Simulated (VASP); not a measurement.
# ScAl₃: electron bands, by element

ScAl₃ (space group Pm3̄m, No. 221), with a = 3.976 Å. Computed with r²SCAN in VASP (7 × 7 × 7 k-points). The size of the dots shows how much of each state lies on each element, as shares of the weight projected on atoms.

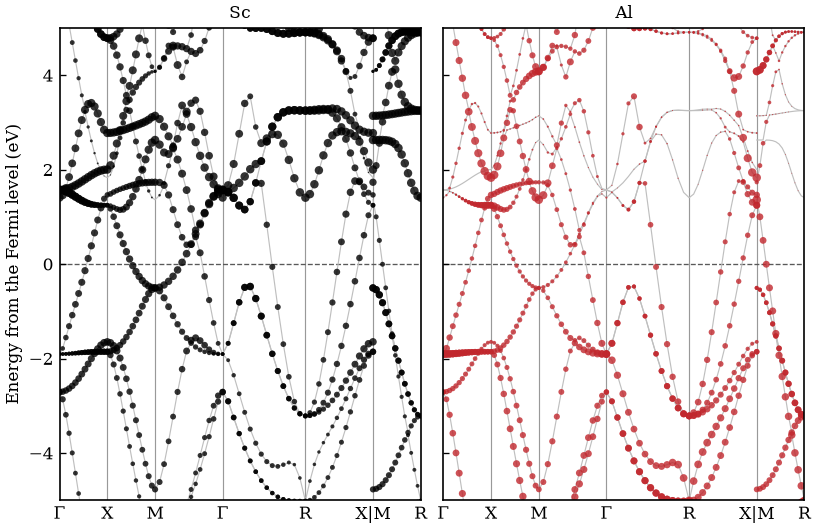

Within 0.3 eV of the Fermi level the states on these lines have 69 % of their weight on Sc and 31 % on Al.

The run (VASP, SCF and bands, r2SCAN, ScAl3, 4 atoms, k-mesh 7×7×7, cutoff 400 eV) took 46 s on 4 MPI ranks of Intel Xeon 6975P-C (Granite Rapids), shared host.
